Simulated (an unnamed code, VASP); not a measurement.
**ZnO (zincite): VASP beside the unnamed code**

One calculation is typed for both programs; each brings its own data sets and cutoff. How far apart do they land? The cell is taken from a series of runs on this material, whose earlier steps may have relaxed or scaled it; both programs get it as it stands.

Method: plane waves, with VASP 6.6.1 beside it; dielectric response at PBE and single point at PBE, in the unnamed code.

### Step 1. Set-up

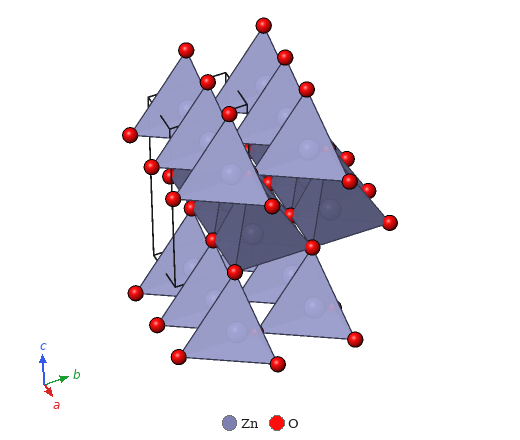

Start, viewed slightly off an axis; zinc blue, oxygen red. 3×2×1 cells are drawn. Some periodic images of atoms are drawn too.

Coordinates:

```cif
data_structure
_symmetry_space_group_name_H-M 'P6_3mc'
_symmetry_Int_Tables_number 186
_cell_length_a 3.2493
_cell_length_b 3.2493
_cell_length_c 5.2057
_cell_angle_alpha 90.000
_cell_angle_beta 90.000
_cell_angle_gamma 120.000
_cell_volume 47.60
loop_
_atom_site_label
_atom_site_type_symbol
_atom_site_symmetry_multiplicity
_atom_site_Wyckoff_symbol
_atom_site_fract_x
_atom_site_fract_y
_atom_site_fract_z
_atom_site_occupancy
Zn1 Zn 2 b 0.66667 0.33333 0.00000 1
O1 O 2 b 0.33333 0.66667 0.87901 1
```

### Step 2. VASP: dielectric response, PBE

The response to a field tests empty states and converges slowly with the mesh.

Lines of VASP's logs that name or quote its potential files are left out.

Input file INCAR:

```
SYSTEM = ZnO
PREC = Accurate
ENCUT = 520
EDIFF = 1E-08
NELM = 100
ISMEAR = 0
SIGMA = 0.01
LREAL = .FALSE.
ALGO = Normal
GGA = PE
NBANDS = 24
LORBIT = 11
LWAVE = .FALSE.
LCHARG = .FALSE.
KPAR = 2
ISIF = 2
LEPSILON = .TRUE.
```

Input file POSCAR:

```
ZnO
1.0
    3.2493080000      0.0000000000      0.0000000000
   -1.6246540000      2.8139832727      0.0000000000
    0.0000000000      0.0000000000      5.2057090000
Zn O
2 2
Direct
    0.6666666667      0.3333333333      0.0000000000
    0.3333333333      0.6666666667      0.5000000000
    0.3333333333      0.6666666667      0.8790100000
    0.6666666667      0.3333333333      0.3790100000
```

Input file KPOINTS:

```
Automatic mesh
0
Gamma
18 18 8
0 0 0
```

The projector-augmented-wave data sets are Zn and O (PBE family, release 64).

The run is started by

```sh
$ mpirun -np 2 vasp_std
```

Numbers of over 12 decimals in the logs are rounded to 6 here.

The log of the run:

```text
[banner, memory and clock lines left out]
running    2 mpi-ranks, on    1 nodes
 distrk:  each k-point on    1 cores,    2 groups
 distr:  one band on    1 cores,    1 groups

 POSCAR found type information on POSCAR ZnO
 POSCAR found :  2 types and       4 ions
 LDA part: xc-table for (Slater+PW92), standard interpolation
 POSCAR, INCAR and KPOINTS ok, starting setup
 FFT: planning ... GRIDC
 FFT: planning ... GRID_SOFT
 FFT: planning ... GRID
 WAVECAR not read
 entering main loop
       N       E                     dE             d eps       ncg     rms          rms(c)
DAV:   1     0.287005374448E+03    0.28701E+03   -0.18707E+04  8896   0.220E+03
DAV:   2     0.671853619629E+01   -0.28029E+03   -0.26624E+03  9768   0.426E+02
DAV:   3    -0.206393638368E+02   -0.27358E+02   -0.27158E+02 10104   0.140E+02
DAV:   4    -0.210617909088E+02   -0.42243E+00   -0.42219E+00 10296   0.184E+01
DAV:   5    -0.210643696231E+02   -0.25787E-02   -0.25787E-02 10096   0.136E+00    0.147E+01
DAV:   6    -0.176678645261E+02    0.33965E+01   -0.89709E+00 15096   0.667E+01    0.905E+00
DAV:   7    -0.178526973831E+02   -0.18483E+00   -0.27468E+00  9160   0.182E+01    0.537E+00
DAV:   8    -0.178678655231E+02   -0.15168E-01   -0.61128E-01 13400   0.793E+00    0.167E+00
DAV:   9    -0.178149213792E+02    0.52944E-01   -0.12891E-01 13672   0.678E+00    0.313E-01
DAV:  10    -0.178179624720E+02   -0.30411E-02   -0.44567E-02  8952   0.147E+00    0.145E-01
DAV:  11    -0.178179565681E+02    0.59039E-05   -0.94732E-04 12144   0.327E-01    0.293E-02
DAV:  12    -0.178180107267E+02   -0.54159E-04   -0.72924E-05  9960   0.927E-02    0.298E-02
DAV:  13    -0.178180072664E+02    0.34603E-05   -0.18303E-05 12072   0.847E-02    0.111E-02
DAV:  14    -0.178180060855E+02    0.11809E-05   -0.80777E-06 10520   0.348E-02    0.414E-03
DAV:  15    -0.178180055862E+02    0.49927E-06   -0.13454E-06 11832   0.110E-02    0.111E-03
DAV:  16    -0.178180055300E+02    0.56245E-07   -0.13644E-07  9392   0.328E-03    0.980E-04
DAV:  17    -0.178180055134E+02    0.16536E-07   -0.36316E-08  8144   0.206E-03    0.212E-04
DAV:  18    -0.178180055169E+02   -0.35034E-08   -0.64289E-09  4888   0.733E-04
   1 F= -.17818006E+02 E0= -.17818006E+02  d E =-.792896E-18
 Linear response reoptimize wavefunctions to high precision
DAV:   1    -0.178180055259E+02   -0.90004E-08   -0.18946E-09  5112   0.585E-04
DAV:   2    -0.178180055260E+02   -0.60027E-10   -0.20819E-10  4728   0.146E-04
 Linear response G [H, r] |phi>, progress :
  Direction:   1
       N       E                     dE             d eps       ncg     rms
RMM:   1    -0.880834203375E+02   -0.88083E+02    0.37043E+02 18259   0.110E+02
 LRF_COMMUTATOR internal error: the vector H(1)-e(1) S(1) |phi(0)> is not orthog
 onal to |phi(0)> (-1.047150849176545E-004,1.725572809641029E-014)
 LRF_COMMUTATOR internal error: the vector H(1)-e(1) S(1) |phi(0)> is not orthog
 onal to |phi(0)> (1.047150829253662E-004,5.866140906363171E-014)
RMM:   2    -0.930631237260E+02   -0.49797E+01   -0.11369E+01 12945   0.374E+01
 LRF_COMMUTATOR internal error: the vector H(1)-e(1) S(1) |phi(0)> is not orthog
 onal to |phi(0)> (-1.047150849148443E-004,8.298917109073045E-015)
 LRF_COMMUTATOR internal error: the vector H(1)-e(1) S(1) |phi(0)> is not orthog
 onal to |phi(0)> (1.047150829205923E-004,5.388051116383963E-014)
RMM:   3    -0.935472936538E+02   -0.48417E+00   -0.99573E-01 15709   0.738E+00
RMM:   4    -0.935489272911E+02   -0.16336E-02   -0.17194E-02 15082   0.104E+00
RMM:   5    -0.935490916661E+02   -0.16437E-03   -0.10420E-03 16079   0.230E-01
RMM:   6    -0.935490982620E+02   -0.65959E-05   -0.51497E-05 15750   0.421E-02
RMM:   7    -0.935490993649E+02   -0.11029E-05   -0.92186E-06 16053   0.103E-02
RMM:   8    -0.935490989847E+02    0.38016E-06   -0.14598E-06 15451   0.264E-03
RMM:   9    -0.935490990784E+02   -0.93701E-07   -0.77303E-06 11887   0.883E-04
RMM:  10    -0.935490990591E+02    0.19330E-07    0.68060E-06  9794   0.456E-04
RMM:  11    -0.935490990336E+02    0.25522E-07    0.12176E-05  8548   0.347E-04
RMM:  12    -0.935490990607E+02   -0.27079E-07    0.10791E-05  7670   0.330E-04
RMM:  13    -0.935490990335E+02    0.27189E-07   -0.16510E-06  7409   0.320E-04
RMM:  14    -0.935490990591E+02   -0.25684E-07    0.33788E-06  7267   0.323E-04
 Linear response G [H, r] |phi>, progress :
  Direction:   2
       N       E                     dE             d eps       ncg     rms
RMM:   1    -0.931777363319E+02   -0.93178E+02    0.28545E+02 18151   0.108E+02
 LRF_COMMUTATOR internal error: the vector H(1)-e(1) S(1) |phi(0)> is not orthog
 onal to |phi(0)> (-1.046876390719438E-004,-1.319430675827959E-014)
 LRF_COMMUTATOR internal error: the vector H(1)-e(1) S(1) |phi(0)> is not orthog
 onal to |phi(0)> (1.046876402653885E-004,-5.856426454897701E-015)
RMM:   2    -0.987683583257E+02   -0.55906E+01   -0.11095E+01 13132   0.360E+01
 LRF_COMMUTATOR internal error: the vector H(1)-e(1) S(1) |phi(0)> is not orthog
[...]
LRF_COMMUTATOR internal error: the vector H(1)-e(1) S(1) |phi(0)> is not orthog
 onal to |phi(0)> (-1.025981224946331E-004,-1.857281689554569E-013)
 LRF_COMMUTATOR internal error: the vector H(1)-e(1) S(1) |phi(0)> is not orthog
 onal to |phi(0)> (1.013820049993435E-004,6.487865800153259E-016)
 LRF_COMMUTATOR internal error: the vector H(1)-e(1) S(1) |phi(0)> is not orthog
[...]
RMM:   6    -0.498933292390E+00   -0.11920E-06   -0.15706E-07 14429   0.121E-03
RMM:   7    -0.498933331940E+00   -0.39550E-07   -0.59594E-08  8528   0.325E-04
RMM:   8    -0.498933326367E+00    0.55727E-08    0.46478E-08  7168   0.119E-04
 change of polarisation eV/A/(eV/A) component  1 :     0.998    -0.336    -0.135
 dielectric tensor                  component  1 :     4.794    -1.276    -0.515
 Linear response to external field (no local field effect), progress :
  Direction:   2
       N       E                     dE             d eps       ncg     rms          rms(c)
RMM:   1    -0.528904225414E+00   -0.52890E+00   -0.22674E+00 11516   0.471E+00
RMM:   2    -0.607470696465E+00   -0.78566E-01   -0.15142E-02 14578   0.119E+00
RMM:   3    -0.609638644063E+00   -0.21679E-02   -0.18328E-03 15134   0.194E-01
RMM:   4    -0.609668066937E+00   -0.29423E-04   -0.55029E-05 15672   0.301E-02
RMM:   5    -0.609668892132E+00   -0.82520E-06   -0.38874E-06 15804   0.547E-03
RMM:   6    -0.609669037174E+00   -0.14504E-06   -0.50347E-07 14275   0.127E-03
RMM:   7    -0.609669053630E+00   -0.16456E-07   -0.12007E-07  8739   0.351E-04
RMM:   8    -0.609669049914E+00    0.37162E-08   -0.19955E-08  7285   0.126E-04
 change of polarisation eV/A/(eV/A) component  2 :    -0.336     1.219    -0.117
 dielectric tensor                  component  2 :    -1.276     5.636    -0.445
 Linear response to external field (no local field effect), progress :
  Direction:   3
       N       E                     dE             d eps       ncg     rms          rms(c)
RMM:   1    -0.500875209410E+00   -0.50088E+00   -0.22470E+00 11658   0.460E+00
RMM:   2    -0.558637803967E+00   -0.57763E-01   -0.18781E-02 14215   0.112E+00
RMM:   3    -0.560552131657E+00   -0.19143E-02   -0.20670E-03 14798   0.178E-01
RMM:   4    -0.560571592780E+00   -0.19461E-04   -0.37944E-05 15432   0.257E-02
RMM:   5    -0.560572193788E+00   -0.60101E-06   -0.24490E-06 15337   0.447E-03
RMM:   6    -0.560572190789E+00    0.29986E-08   -0.15103E-07 13344   0.979E-04
RMM:   7    -0.560572207381E+00   -0.16592E-07   -0.61618E-08  8107   0.260E-04
RMM:   8    -0.560572203128E+00    0.42534E-08   -0.24679E-09  6901   0.963E-05
 change of polarisation eV/A/(eV/A) component  3 :    -0.136    -0.117     1.121
 dielectric tensor                  component  3 :    -0.515    -0.446     5.262
 Linear response to external field, progress :
  Direction:   1
       N       E                     dE             d eps       ncg     rms          rms(c)
RMM:   1    -0.483772200892E+00   -0.48377E+00   -0.20897E+00 43106   0.464E+00
RMM:   2    -0.552321151579E+00   -0.68549E-01   -0.15326E-02 54531   0.114E+00    0.109E+00
RMM:   3    -0.548604388040E+00    0.37168E-02   -0.52249E-03 54573   0.493E-01    0.629E-01
RMM:   4    -0.567396454364E+00   -0.18792E-01   -0.70585E-03 55711   0.635E-01    0.497E-02
RMM:   5    -0.569914639066E+00   -0.25182E-02   -0.33290E-04 54695   0.133E-01    0.155E-02
RMM:   6    -0.570626283203E+00   -0.71164E-03   -0.18855E-05 59260   0.287E-02    0.643E-03
RMM:   7    -0.570620418020E+00    0.58652E-05   -0.25603E-06 58124   0.855E-03    0.146E-03
RMM:   8    -0.570693287960E+00   -0.72870E-04   -0.26503E-07 59161   0.263E-03    0.398E-04
RMM:   9    -0.570689682306E+00    0.36057E-05   -0.74960E-08 57605   0.592E-04    0.442E-05
RMM:  10    -0.570689498797E+00    0.18351E-06    0.18672E-08 47795   0.136E-04    0.189E-05
RMM:  11    -0.570689464884E+00    0.33913E-07   -0.68497E-09 28334   0.546E-05    0.310E-06
 change of polarisation eV/A/(eV/A) component  1 :     1.079    -0.053     0.000
 dielectric tensor                  component  1 :     5.104    -0.203     0.000
 Linear response to external field, progress :
  Direction:   2
       N       E                     dE             d eps       ncg     rms          rms(c)
RMM:   1    -0.484103100432E+00   -0.48410E+00   -0.20930E+00 43097   0.462E+00
RMM:   2    -0.552313102784E+00   -0.68210E-01   -0.15238E-02 54504   0.114E+00    0.109E+00
RMM:   3    -0.548604195992E+00    0.37089E-02   -0.51433E-03 54438   0.493E-01    0.629E-01
RMM:   4    -0.567413399849E+00   -0.18809E-01   -0.71005E-03 55872   0.637E-01    0.499E-02
RMM:   5    -0.569647352785E+00   -0.22340E-02   -0.31683E-04 54052   0.130E-01    0.195E-02
RMM:   6    -0.570614777665E+00   -0.96742E-03   -0.24624E-05 58969   0.356E-02    0.658E-03
RMM:   7    -0.570612111685E+00    0.26660E-05   -0.10612E-06 58636   0.606E-03    0.342E-03
RMM:   8    -0.570676117154E+00   -0.64005E-04   -0.69031E-07 57591   0.515E-03    0.456E-04
RMM:   9    -0.570694968019E+00   -0.18851E-04    0.56401E-08 59534   0.107E-03    0.196E-04
RMM:  10    -0.570688963658E+00    0.60044E-05    0.42924E-08 52824   0.259E-04    0.261E-05
RMM:  11    -0.570689114190E+00   -0.15053E-06    0.33795E-08 37395   0.768E-05    0.108E-05
RMM:  12    -0.570689027934E+00    0.86256E-07   -0.11385E-08 28672   0.533E-05    0.132E-06
 change of polarisation eV/A/(eV/A) component  2 :    -0.112     1.079    -0.000
 dielectric tensor                  component  2 :    -0.426     5.104    -0.000
 Linear response to external field, progress :
  Direction:   3
       N       E                     dE             d eps       ncg     rms          rms(c)
RMM:   1    -0.500875209413E+00   -0.50088E+00   -0.22470E+00 11658   0.460E+00
RMM:   2    -0.558638153986E+00   -0.57763E-01   -0.18785E-02 14209   0.112E+00    0.108E+00
RMM:   3    -0.556458070522E+00    0.21801E-02   -0.48158E-03 14614   0.452E-01    0.621E-01
RMM:   4    -0.575375033419E+00   -0.18917E-01   -0.54156E-03 14787   0.563E-01    0.464E-02
RMM:   5    -0.576985913620E+00   -0.16109E-02   -0.16757E-04 13944   0.999E-02    0.238E-02
RMM:   6    -0.578353235080E+00   -0.13673E-02   -0.40231E-05 15182   0.460E-02    0.615E-03
RMM:   7    -0.578425926590E+00   -0.72692E-04   -0.10401E-06 15122   0.772E-03    0.156E-03
RMM:   8    -0.578503287858E+00   -0.77361E-04    0.88625E-09 15446   0.277E-03    0.413E-04
RMM:   9    -0.578506065322E+00   -0.27775E-05    0.74561E-08 15720   0.742E-04    0.182E-04
RMM:  10    -0.578507634266E+00   -0.15689E-05   -0.39325E-09 14317   0.374E-04    0.317E-05
RMM:  11    -0.578508106854E+00   -0.47259E-06   -0.29847E-08  8045   0.597E-05    0.130E-05
RMM:  12    -0.578507898109E+00    0.20874E-06   -0.40622E-08  8419   0.629E-05    0.303E-06
 change of polarisation eV/A/(eV/A) component  3 :    -0.135    -0.116     1.097
 dielectric tensor                  component  3 :    -0.512    -0.443     5.169
 Born effective charges drift removed
```

Hardware: 2 MPI ranks of AMD EPYC 7R43 (Zen 3), shared host.

OUTCAR, selected parts (step 2):

```text
ion  position               nearest neighbor table
   1  0.667  0.333  0.000-   4 1.97   3 1.98   3 1.98   3 1.98
   2  0.333  0.667  0.500-   3 1.97   4 1.98   4 1.98   4 1.98
   3  0.333  0.667  0.879-   2 1.97   1 1.98   1 1.98   1 1.98
   4  0.667  0.333  0.379-   1 1.97   2 1.98   2 1.98   2 1.98

  LATTYP: Found a hexagonal cell.
 ALAT       =     3.2493080000
 C/A-ratio  =     1.6020977390

 Subroutine GETGRP returns: Found 12 space group operations
 (whereof  6 operations were pure point group operations)

The static configuration has the point symmetry C_3v.
 The point group associated with its full space group is C_6v.

 Found    185 irreducible k-points:

   k-points           NKPTS =    185   k-points in BZ     NKDIM =    185   number of bands    NBANDS=     24

   dimension x,y,z NGX =    24 NGY =   24 NGZ =   40
   dimension x,y,z NGXF=    48 NGYF=   48 NGZF=   80

   ENCUT  =  520.0 eV  38.22 Ry    6.18 a.u.   6.04  6.04  9.68*2*pi/ulx,y,z

   NELECT =      36.0000    total number of electrons

 k-points in reciprocal lattice and weights: Automatic mesh
   0.00000000  0.00000000  0.00000000       0.000
   0.05555556  0.00000000  0.00000000       0.002
   0.11111111  0.00000000  0.00000000       0.002
   0.16666667  0.00000000  0.00000000       0.002
   0.22222222  0.00000000  0.00000000       0.002
   0.27777778 -0.00000000  0.00000000       0.002
   0.33333333  0.00000000  0.00000000       0.002
   0.38888889  0.00000000  0.00000000       0.002
   0.44444444  0.00000000  0.00000000       0.002
[...]
0.33333333  0.27777778  0.50000000       0.005
   0.33333333  0.33333333  0.50000000       0.001

 average (electrostatic) potential at core
       1 -35.8013       2 -35.8013       3 -73.1452       4 -73.1452

  Total        1.6203856      1.6203856      2.1494895      0.0000000     -0.0000000      0.0000000
  in kB       54.5427064     54.5427064     72.3525157      0.0000000     -0.0000000      0.0000000
  external PRESSURE =      60.4793095 kB  Pullay stress =       0.0000000 kB

  energy-cutoff  :      520.00
  volume of cell :       47.60
      direct lattice vectors                 reciprocal lattice vectors
     3.249308000  0.000000000  0.000000000     0.307757836  0.177684070  0.000000000
    -1.624654000  2.813983273  0.000000000     0.000000000  0.355368139  0.000000000
     0.000000000  0.000000000  5.205709000     0.000000000  0.000000000  0.192096792

 POSITION                                       TOTAL-FORCE (eV/Angst)
 -----------------------------------------------------------------------------------
      1.62465      0.93799      0.00000         0.000000      0.000000     -0.074954
     -0.00000      1.87599      2.60285         0.000000     -0.000000     -0.074954
     -0.00000      1.87599      4.57587        -0.000000      0.000000      0.074954
      1.62465      0.93799      1.97302        -0.000000      0.000000      0.074954
 -----------------------------------------------------------------------------------
    total drift:                               -0.000000     -0.000000     -0.000163

 MACROSCOPIC STATIC DIELECTRIC TENSOR (including local field effects in DFT)
 ------------------------------------------------------
           5.103785    -0.000000     0.000000
           0.000000     5.103785     0.000000
           0.000000    -0.000000     5.169311
 ------------------------------------------------------

 PIEZOELECTRIC TENSOR (including local field effects)  for field in x, y, z        (C/m^2)
          XX          YY          ZZ          XY          YZ          ZX
  --------------------------------------------------------------------------------
  x     0.00000     0.00000     0.00000     0.00000     0.00000     0.39809
  y     0.00000    -0.00000     0.00000     0.00000     0.39809     0.00000
  z     0.37632     0.37632    -0.76205     0.00000     0.00000     0.00000

 BORN EFFECTIVE CHARGES (including local field effects) (in |e|, cummulative output)
 ---------------------------------------------------------------------------------
 ion    1
    1     2.10263     0.00000     0.00000
    2     0.00000     2.10263     0.00000
    3     0.00000    -0.00000     2.15325
 ion    2
    1     2.10263     0.00000    -0.00000
    2     0.00000     2.10263     0.00000
    3     0.00000     0.00000     2.15325
 ion    3
    1    -2.10263     0.00000     0.00000
    2     0.00000    -2.10263     0.00000
    3     0.00000    -0.00000    -2.15325
 ion    4
    1    -2.10263    -0.00000    -0.00000
    2     0.00000    -2.10263     0.00000
    3     0.00000     0.00000    -2.15325
```

(Continued in part 2 of 2.)

[Lines on the potential files, build, host, timing and source positions are cut from VASP's logs without a mark.]

[Logs are printed without paths, hosts, clocks, repeated set-up lines and the standing remarks that a program may print on its own settings, such as how far it seeks lower states.]

[Hosts, paths, dates, database ids (printed as entryN), source tags and the programs' standing remarks are cut or masked in the printed files.]
